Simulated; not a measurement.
# CdF2 (model structure) sheet: optical absorption, part 2 of 2

Wanted: the polarisability per area and the absorbance of a CdF2 (model structure) sheet. The cell was made here by substitution or stacking, whether or not such a phase is known.

DFT, PBE, plane-wave PAW, default files, scalar-relativistic, independent-particle optical response without local fields.

So far: Starting point; Relaxation.

### 3. Ground state and bands

First the ground state: is it a metal or has it a gap?

This step: DFT, PBE, plane-wave PAW, default files, scalar-relativistic, ground state.

The cell differs from the one that the last finished run ended in (c 28.211 → 16.870 Å).

The input, input.yaml:

```yaml
crystal:
  lattice:
    - [3.8618875884, 0.0, 0.0]
    - [0.0, 3.8618875884, 0.0]
    - [0.0, 0.0, 16.87]
  atoms:
    - { symbol: Cd, position: [0.0, 0.0, 0.5] }
    - { symbol: F, position: [0.5, 0.0, 0.4444920907] }
    - { symbol: F, position: [0.0, 0.5, 0.5555079093] }
kpoints:
  mp_grid: { grid: [6, 6, 1] }
  band_path:
    path: [[0.5, 0.5, 0.0], [0.0, 0.0, 0.0], [0.0, 0.5, 0.0], [0.5, 0.5, 0.0]]
    npoints: 20
scf:
  occupations: { method: fermi_dirac, width: 0.05 }
  n_extra_bands: 7
hamiltonian:
  xc: pbe
  pseudopotentials: { kind: paw }
output:
  forces: true
  stress: true
  populations: true
  write_bands: true
  write_density: true
  write_potential: true
  elf: true
  volumetric_format: npy
```

Started as:

```sh
dft run input.yaml --threads 4 --pin off --max-ram 8192MiB --backend cpu --events-out ev --progress --plain --runs-dir out
```

Numbers of over 12 decimals in the logs are rounded to 6 here.

Output:

```text
[...]
Crystal: 3 atoms, lattice volume = 251.602 Å³
Basis set: ecut = 420 eV, 4961 PW (Γ), exchange–correlation on 54×54×240 points (8 copies of the dense FFT grid, shifted against one another)
Bands: 24, of which v1, the nominal top of the filled ones, is band 17 counted from 1 (16 counted from 0)
Symmetry: 8 space group operations
[...]
k-points: 10 of 36
[...]
SCF iter   1: F=—  HF=-9871.507289 eV  |F-HF|=—  |Δ(HF+E_count)|=         —  Δρ=1.04e-3  dr2=6.01e-3  ethr=1.77e-3  ⟨swp⟩=6.5  Hψ=1215  notcnv=0  defer=1
[...]
SCF iter   7: F=-9871.507245 eV  HF=-9871.507245 eV  |F-HF|=2.65e-9  |Δ(HF+E_count)|=   1.45e-7  Δρ=2.31e-6  dr2=7.91e-9  ethr=2.94e-10  ⟨swp⟩=14.8  Hψ=1652  notcnv=0
SCF 1 converged in 7 iterations: F = -9871.507245 eV  dr2 = 7.91e-9
[...]
NSCF: frozen V_eff on 61 k-points
WARN: The output density's exchange-correlation potential varies sharply where the density is thin. Do not read a vacuum level from v_tot or v_xc, or from such a field of the output density. On a cell that repeats whose density bears no net charge and no dipole along the vacuum's axis use v_es (v_loc + v_h of the components); under efield.dipole_correction with no amplitude use v_es + v_field, which holds any externa [...]
SCF converged after 7 iterations
Free energy (F): -9871.507245 eV
[...]
Internal energy: -9871.507245 eV  (E = F + TS)
E sigma→0 (E₀):  -9871.507245 eV
Fermi energy:    -4.156154 eV
[...]
--- Forces (eV/Å), atoms counted from 1 ---
  atom   1  Cd    -0.00000000     0.00000000     0.00000000
  atom   2  F     -0.00000000     0.00000000     0.00136102
  atom   3  F      0.00000000     0.00000000    -0.00136102
  max |Σ_I F_I| component: 1.31e-27 eV/Å
--- Stress (GPa, compression-positive) ---
        0.007933       0.000000      -0.000000
        0.000000       0.007933       0.000000
       -0.000000       0.000000      -0.001829
  P = ⅓ Tr σ = 0.0047 GPa (0.047 kbar)
--- Band table (eV; the first three rows and the last of 10) ---
  k-point 0: bands = [... 13 lower, -7.2270, -6.3820, -6.3820, -6.2611, -2.3095, 0.8874, 2.2005, 3.0065, ... 3 higher]
  k-point 1: bands = [... 13 lower, -7.2548, -6.5442, -6.3994, -6.1692, -1.8960, 1.1838, 2.4678, 3.2899, ... 3 higher]
  k-point 2: bands = [... 13 lower, -7.0702, -6.6854, -6.4482, -6.1618, -0.9244, 1.9613, 3.0965, 3.5675, ... 3 higher]
  k-point 9: bands = [... 13 lower, -7.1876, -6.7697, -6.6930, -6.6850, 1.7954, 3.2137, 3.2137, 4.4355, ... 3 higher]
--- Löwdin populations: 3 sites ---
  site symbol       q [e]
     0     Cd     18.4119
     1      F      7.7149
     2      F      7.7149
  spilling = 0.004654 (of n_electrons = 34.000000)
```

Wall time 2.5 s (4 threads of Intel Xeon Platinum 8559C (Emerald Rapids), shared host); peak memory 0.61 GiB; 9 s of CPU time.

Read-outs, printed or worked out from the files:

* free energy: -9871.5072 eV
* Fermi energy: -4.156 eV
* gap by band count: 3.818 eV
* electrons: 34
* symmetry operations: 8
* gap on the k-mesh: 3.818 eV
* gap on the path: 3.819 eV
* least direct gap on the path: 3.952 eV

There is a gap, 3.82 eV on the path, so no carriers' term is needed.

The electronic bands at the labelled points (eV, zero at the Fermi level; v1 is the highest filled band, c1 the lowest empty one):

| point | v4 | v3 | v2 | v1 | c1 | c2 | c3 | c4 |
| --- | --- | --- | --- | --- | --- | --- | --- | --- |
| M | -3.03 | -2.61 | -2.54 | -2.53 | 5.95 | 7.37 | 7.37 | 8.59 |
| Γ | -3.07 | -2.23 | -2.23 | -2.10 | 1.85 | 5.04 | 6.36 | 7.16 |
| X | -2.81 | -2.58 | -2.33 | -2.02 | 3.96 | 6.50 | 6.82 | 8.34 |
| M | -3.03 | -2.61 | -2.54 | -2.53 | 5.95 | 7.37 | 7.37 | 8.59 |

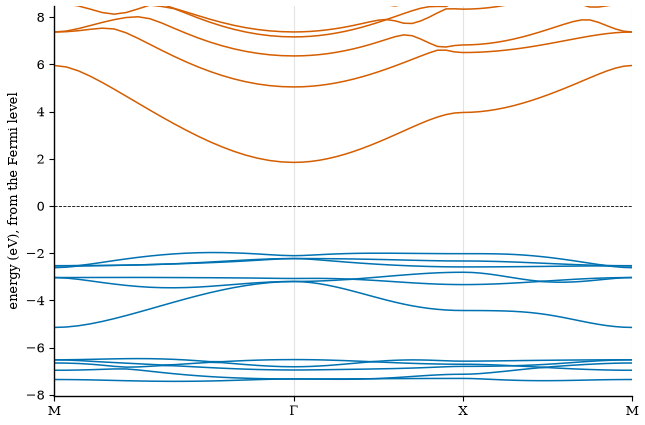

Electronic bands along the path; lines of filled and empty bands in two colours.

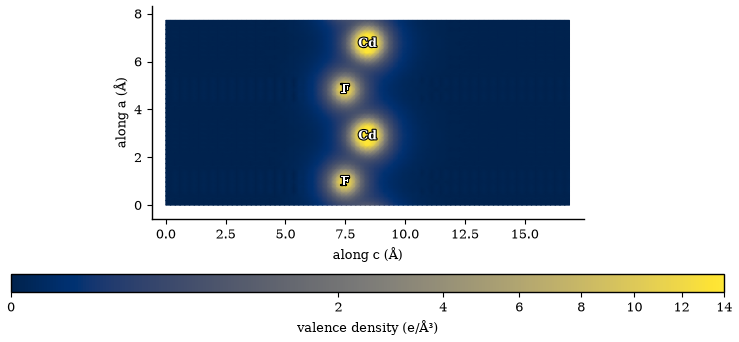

Valence density in the ca plane at fractional y = 0.000, with atoms of Cd and F within 0.2 Å of it. It is the smooth field of the valence electrons, not physical close to the nuclei. The map starts off the cell's origin, so that atoms lie inside it. The colour scale is stretched toward low values.

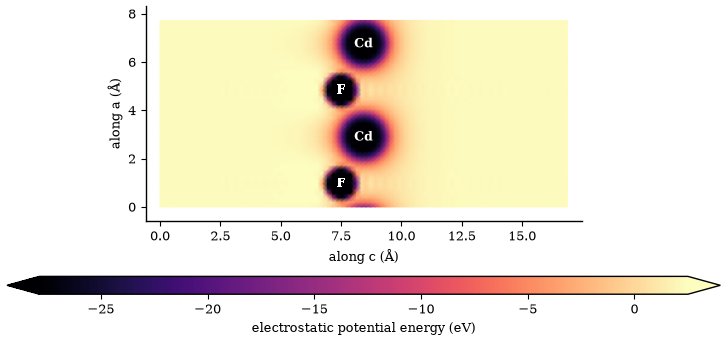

Electrostatic potential energy in the ca plane at fractional y = 0.000, with atoms of Cd and F within 0.2 Å of it. With pseudopotentials it is smooth inside the atoms' cores, unlike the true potential. The map starts off the cell's origin, so that atoms lie inside it.

### 4. Spectrum

The spectrum is a sum over vertical transitions between filled and empty bands at the fixed density, so many empty bands are needed.

This step: DFT, PBE, plane-wave PAW, default files, scalar-relativistic, independent-particle optical response without local fields.

input.yaml, the sections that differ from step 3:

```yaml
kpoints:
  mp_grid: { grid: [6, 6, 1] }
scf:
  occupations: { method: fixed }
output:
  optics:
    e_range: [0, 15]
    de: 0.05
    sigma: 0.2
    nscf_kmesh: { grid: [16, 16, 1] }
    bands: { spectra_wanted_up_to: 15 }
# crystal, hamiltonian: as in step 3
```

Output:

```text
[...]
Crystal: 3 atoms, lattice volume = 251.602 Å³
Basis set: ecut = 420 eV, 4961 PW (Γ)
Bands: 21, of which v1, the nominal top of the filled ones, is band 17 counted from 1 (16 counted from 0)
Symmetry: 8 space group operations
[...]
k-points: 10 of 36
[...]
SCF iter   1: F=—  HF=-9871.507192 eV  |F-HF|=—  |Δ(HF+E_count)|=         —  Δρ=1.06e-3  dr2=6.06e-3  ethr=1.77e-3  ⟨swp⟩=5.0  Hψ=882  notcnv=0  defer=14
[...]
SCF iter   9: F=-9871.507321 eV  HF=-9871.507321 eV  |F-HF|=3.09e-11  |Δ(HF+E_count)|=  1.20e-10  Δρ=3.68e-8  dr2=3.02e-12  ethr=1.00e-12  ⟨swp⟩=6.9  Hψ=881  notcnv=0
SCF 1 converged in 9 iterations: F = -9871.507321 eV  dr2 = 3.02e-12
[...]
output.optics: what the bands over the 50 summed would add to eps1, eps2 and the energy-loss function is held between a lower and an upper bound (9 Lanczos steps). eps1, eps2 and their loss function (loss_summed_bands) are given on every row as the summed bands alone make them. Along an axis, on a row where the two bounds hold the loss function to about 1 % of the greater of itself and 0.5 % of |1/eps|, its cell (loss_completed) is given, with the completed eps1 and eps2 that it is formed of (a cell that is left empty reads nan in the table and null in the record). The two bounds hold it so along every axis on all 301 rows up to 15.000 eV. [rest of the remark cut]
SCF converged after 9 iterations
Free energy (F): -9871.507321 eV
[...]
Internal energy: -9871.507321 eV  (E = F + TS)
E sigma→0 (E₀):  -9871.507321 eV
Fermi energy:    -6.127731 eV
[...]
--- Band table (eV; the first three rows and the last of 10) ---
  k-point 0: bands = [... 13 lower, -7.2270, -6.3820, -6.3820, -6.2611, -2.3096, 0.8880, 2.1957, 3.0033]
  k-point 1: bands = [... 13 lower, -7.2548, -6.5443, -6.3994, -6.1692, -1.8961, 1.1844, 2.4633, 3.2866]
  k-point 2: bands = [... 13 lower, -7.0702, -6.6854, -6.4482, -6.1618, -0.9244, 1.9619, 3.0954, 3.5618]
  k-point 9: bands = [... 13 lower, -7.1876, -6.7697, -6.6931, -6.6851, 1.7955, 3.2134, 3.2134, 4.4363]
```

Elapsed: 16 s, on 4 threads; peak memory 1.1 GiB.

This step gave:

```
static polarisability along x                         : 0.4667 Å
onset (0.5 % absorbance, or the direct gap if higher) : 3.985 eV
strongest absorbance peak                             : 13.88 eV
peak absorbance                                       : 4.008 %
least direct gap on the mesh                          : 3.952 eV
bands summed                                          : 50
spectra valid up to                                   : 20.19 eV
program's estimate of the k-sum error in Im epsilon   : 0.69 %
electrons in the f-sum                                : 6.733
```

The absorbance of the free sheet, E ∥ x or y has structure finer than the step of the table below, so its rows give means over 1 eV, whole bins alone (the curve runs from 0 to 15 eV). Peaks (eV: height): 6.8: 1.77, 9.9: 3.26, 13.9: 4.00.

Table of absorbance of the free sheet, E ∥ x or y by photon energy; means over each step:

| photon energy (eV) | absorbance of the free sheet, E ∥ x or y (%) |
| --- | --- |
| 3 | 8.5e-6 |
| 4 | 0.639 |
| 5 | 1.24 |
| 6 | 1.36 |
| 7 | 1.52 |
| 8 | 1.15 |
| 9 | 1.97 |
| 10 | 3.01 |
| 11 | 2.82 |
| 12 | 2.31 |
| 13 | 2.95 |
| 14 | 3.49 |

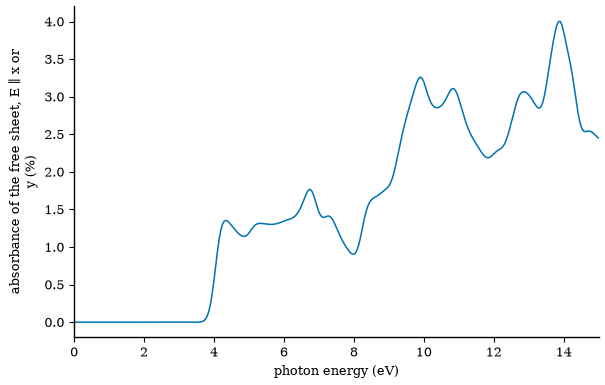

Absorbance of the free sheet, E ∥ x or y, plotted against photon energy.

Table of Im polarisability per area, E ∥ x or y by photon energy; read off at these points:

| photon energy (eV) | Im polarisability per area, E ∥ x or y (Å) |
| --- | --- |
| 3.00 | 0 |
| 3.50 | 9.1e-5 |
| 4.00 | 0.219 |
| 4.30 | 0.499 |
| 4.50 | 0.456 |
| 5.00 | 0.377 |
| 5.50 | 0.377 |
| 6.00 | 0.357 |
| 6.50 | 0.379 |
| 6.70 | 0.419 |
| 7.00 | 0.334 |
| 7.50 | 0.267 |
| 8.00 | 0.179 |
| 8.50 | 0.305 |
| 9.00 | 0.322 |
| 9.50 | 0.462 |
| 9.90 | 0.535 |
| 10.00 | 0.519 |
| 10.50 | 0.444 |
| 11.00 | 0.438 |
| 11.50 | 0.332 |
| 12.00 | 0.300 |
| 12.50 | 0.343 |
| 13.00 | 0.377 |
| 13.50 | 0.378 |
| 13.85 | 0.473 |
| 14.00 | 0.451 |
| 14.50 | 0.289 |
| 15.00 | 0.263 |

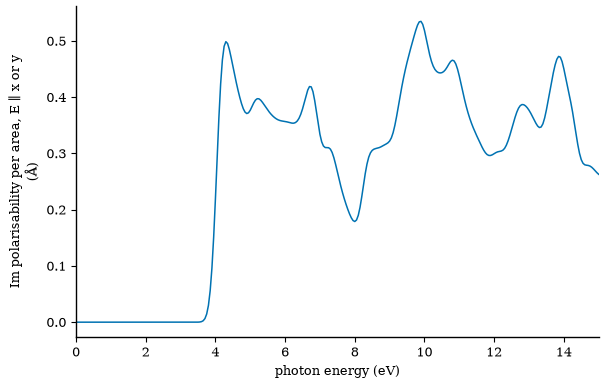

Im polarisability per area, E ∥ x or y, plotted against photon energy.

Table of Re polarisability per area, E ∥ x or y by photon energy:

| photon energy (eV) | Re polarisability per area, E ∥ x or y (Å) |
| --- | --- |
| 0 | 0.467 |
| 1 | 0.474 |
| 2 | 0.502 |
| 3 | 0.571 |
| 4 | 0.929 |
| 5 | 0.493 |
| 6 | 0.388 |
| 7 | 0.246 |
| 8 | 0.346 |
| 9 | 0.407 |
| 10 | 0.226 |
| 11 | 0.0972 |
| 12 | 0.152 |
| 13 | 0.126 |
| 14 | 0.00604 |
| 15 | 0.0193 |

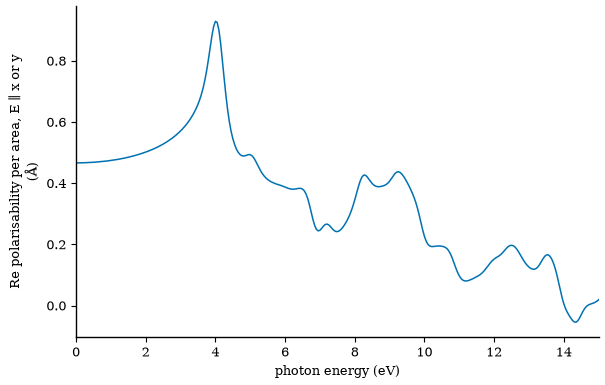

Re polarisability per area, E ∥ x or y, plotted against photon energy.

### 5. Static response with local fields

Perturbation theory gives the static response with local fields and the functional's kernel, and it needs no empty bands.

This step: DFT, PBE, plane-wave PAW, default files, scalar-relativistic, static field response by perturbation theory with local fields.

input.yaml, the sections that differ from step 4:

```yaml
crystal:
  lattice:
    - [3.8618875884, 0.0, 0.0]
    - [0.0, 3.8618875884, 0.0]
    - [0.0, 0.0, 16.87]
  atoms:
    - { symbol: Cd, position: [0.0, 0.0, 0.5] }
    - { symbol: F, position: [0.5, 0.0, 0.4444920907] }
    - { symbol: F, position: [0.0, 0.5, 0.5555079093] }
  periodic: [true, true, false]
dielectric: {}
# kpoints, scf, hamiltonian: as in step 4
# output: removed
```

Output:

```text
[...]
Warning: crystal.symmetry: narrowed to the stabiliser of the run's FFT grids — unitary ops 8 → 4. A dielectric: run reduces its k-points by its symmetry operations and, unless it solves one direction alone, fills in the field directions that it does not solve by them, which is exact only for operations that map its FFT grids onto themselves: under any other, a row that it fills in would bear another direction's share of the grids' error, or an atom's Born charges a like atom's. Excluded: 4 operations. The run can therefore solve more perturbations, solve them on more k-points, or both, and cost more. [rest of the remark cut]
[...]
Crystal: 3 atoms, lattice volume = 410.821 Å³
Basis set: ecut = 420 eV, 8133 PW (Γ), exchange–correlation on 54×54×384 points (8 copies of the dense FFT grid, shifted against one another)
Bands: 21, of which v1, the nominal top of the filled ones, is band 17 counted from 1 (16 counted from 0)
Symmetry: 8 space group operations
k-points: 20 of 36 (irreducible under 1 space group operation, time reversal used)
[...]
SCF iter   1: F=—  HF=-9871.508145 eV  |F-HF|=—  |Δ(HF+E_count)|=         —  Δρ=7.76e-4  dr2=5.89e-3  ethr=1.77e-3  ⟨swp⟩=6.2  Hψ=2115  notcnv=0  defer=32
[...]
SCF iter   8: F=-9871.507036 eV  HF=-9871.507036 eV  |F-HF|=6.00e-11  |Δ(HF+E_count)|=  5.97e-10  Δρ=1.52e-7  dr2=4.83e-11  ethr=1.00e-12  ⟨swp⟩=13.8  Hψ=2431  notcnv=0
SCF 1 converged in 8 iterations: F = -9871.507036 eV  dr2 = 4.83e-11
[...]
DFPT response loops at Γ: preconditioner auto → none (the input reference at scf.mixing.eps_inf says where Resta's filter doesn't serve); β = 0.50; Broyden in place of MSR1
SCF converged after 8 iterations
Free energy (F): -9871.507036 eV
[...]
Internal energy: -9871.507036 eV  (E = F + TS)
E sigma→0 (E₀):  -9871.507036 eV
Fermi energy:    -8.452660 eV
[...]
--- Band table (eV; the first three rows and the last of 20) ---
  k-point 0: bands = [... 13 lower, -9.5521, -8.7070, -8.7070, -8.5861, -4.6344, -1.4389 (-1.4389°), -0.0383, 0.2284]
  k-point 1: bands = [... 13 lower, -9.5798, -8.8692, -8.7244, -8.4942, -4.2209, -1.1426 (-1.1426°), 0.2262, 0.5108]
  k-point 2: bands = [... 13 lower, -9.3952, -9.0104, -8.7732, -8.4868, -3.2493, -0.3648 (-0.3648°), 0.7997, 1.2892]
  k-point 19: bands = [... 13 lower, -9.5126, -9.0947, -9.0180, -9.0099, -0.5295, 0.8888, 0.8888, 2.1105]
  ° read free of the cell's end (the report's vacuum.weakly_bound_levels)
--- Dielectric response (ions clamped): 3 representative field directions + reference, on 20 of 36 k-points (Σ response iterations 24) ---
  ε∞ (high-frequency dielectric tensor):
        1.199662    -0.000000     0.000000
        0.000000     1.199662     0.000000
        0.000000     0.000000     1.073485
  α∞ (the layer's polarisability for a field applied outside it; Å, Gaussian; ε∞ is over the cell's 27.546 Å):
        0.437662    -0.000000     0.000000
        0.000000     0.437662     0.000000
        0.000000     0.000000     0.161080
  Born effective charges Z* (e; rows j = field, columns β = displacement):
    site 0:
         2.41907    0.00000    0.00000
         0.00000    2.41907   -0.00000
         0.00000   -0.00000    0.82381
    site 1:
        -1.73096   -0.00000   -0.00000
        -0.00000   -0.68811   -0.00000
        -0.00000   -0.00000   -0.41191
    site 2:
        -0.68811    0.00000   -0.00000
         0.00000   -1.73096    0.00000
        -0.00000    0.00000   -0.41191
  Z* charge neutrality: 1.216e-4 e pre-enforcement
  k-mesh period / interband length: 23.2 Å / 1.05 Å = 22.10 at k = (0.0000, 0.0000, 0.0000), direct gap 3.952 eV — 14 or more, which is no proof of convergence; an axis of the mesh has one division: compare the results on two meshes, or along an axis of vacuum in a longer cell
```

Elapsed: 15 s, on 4 threads; peak memory 1 GiB; 56 s of CPU time.

This step gave:

| Property | Result |
| --- | --- |
| static polarisability along x | 0.4377 Å |

Polarisability per area with local fields (Å):

```
0.4377 0.0000 0.0000
0.0000 0.4377 0.0000
0.0000 0.0000 0.1611
```

Diagonal elements. Born, by row:

| atom | Z*xx (e) | Z*yy (e) | Z*zz (e) |
| --- | --- | --- | --- |
| Cd1 | 2.419 | 2.419 | 0.824 |
| F2 | -1.731 | -0.688 | -0.412 |
| F3 | -0.688 | -1.731 | -0.412 |

The principal values of the polarisability per area with local fields are 0.1611, 0.4377 and 0.4377 Å.

### 6. Summary of results

| Quantity | Value |
| --- | --- |
| gap on the path | 3.82 eV |
| least direct gap on the path | 3.95 eV |
| static polarisability along x | 0.467 Å |
| onset (0.5 % absorbance, or the direct gap if higher) | 3.98 eV |
| strongest absorbance peak | 13.9 eV |
| peak absorbance | 4.01 % |
| static polarisability along x (static response with local fields) | 0.438 Å |

At this level (PBE, independent particles) the CdF2 sheet has a static in-plane polarisability of 0.47 Å (0.44 Å with local fields) and absorbs 0.0 % of green light at normal incidence. The gap is indirect (3.82 eV), so absorption without phonons can begin only at the direct gap of 3.95 eV. In the base run the highest peak of the absorbance is 4.0 % of normally incident light, at 13.88 eV (E ∥ x, up to 15 eV). With local fields and the functional's kernel the static response is 0.438 against 0.467 for independent particles (-6 %). In the base spectrum excitons and phonon-assisted transitions are missing, and so are local fields; PBE gaps are as a rule too small, which pulls the onset down and the polarisability up. In the base run ε includes the program's bounded estimate of what the bands above those summed add. In the base run the cell is 16.9 Å high, and the in-plane polarisability is (ε − 1) times that height over 4π; a run in another cell uses its own height.

[Logs are printed without paths, hosts, clocks, repeated set-up lines and the standing remarks that a program may print on its own settings, such as how far it seeks lower states.]

[Hosts, paths, dates, database ids (printed as entryN), source tags and the programs' standing remarks are cut or masked in the printed files.]
